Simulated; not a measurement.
# Band structure of GaAs under strain

GaAs (space group F4̄3m, No. 216), with a = 5.654 Å. Calculated with the r²SCAN functional (a plane-wave cutoff of 500 eV and 6 × 6 × 6 k-points). Changes of the cell edges count from the unstrained cell. Each panel has its zero at its own valence-band top.

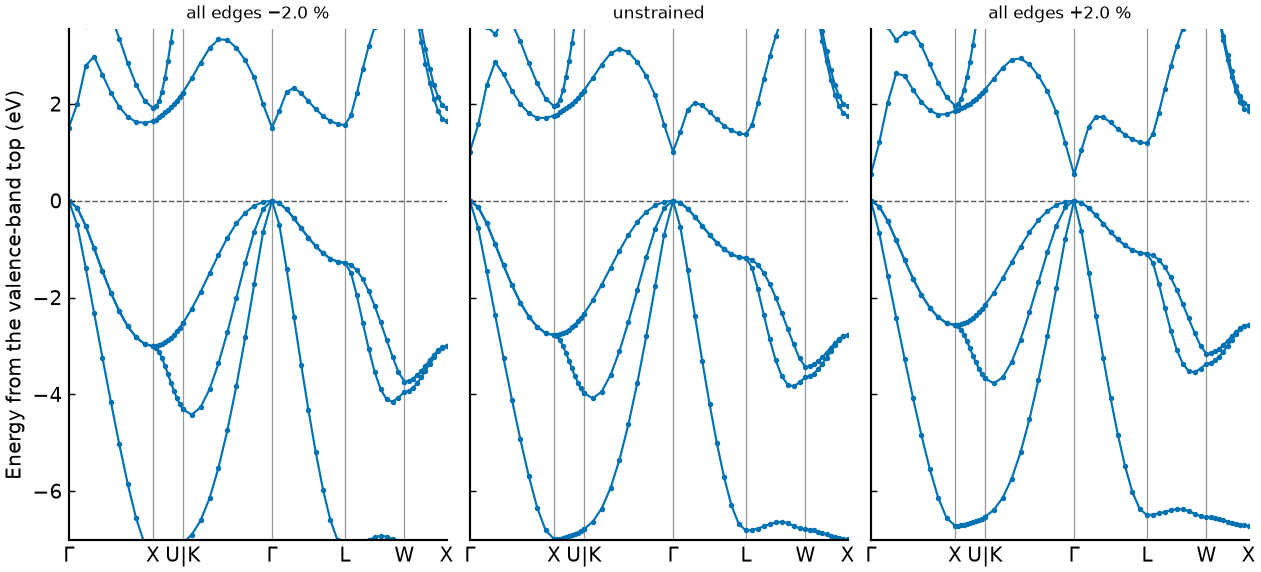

| cell | gap on the path (eV) | smallest vertical gap (eV) | valence top | conduction bottom |
| --- | --- | --- | --- | --- |
| all edges −2.0 % | 1.51 | 1.51 | Γ | Γ |
| unstrained | 1.01 | 1.01 | Γ | Γ |
| all edges +2.0 % | 0.54 | 0.54 | Γ | Γ |

The gap on this path is largest at all edges −2.0 %, 1.51 eV, and smallest at all edges +2.0 %, 0.54 eV. The run leaves out spin–orbit coupling, which splits some of these bands by up to a few tenths of an eV.

What the underlying runs cost (SCF and bands, r2SCAN, GaAs, 2 atoms, k-mesh 6×6×6, cutoff 500 eV): 3 runs, 2.1 to 2.5 s each, on 14 threads of Arm Neoverse V2, shared host.
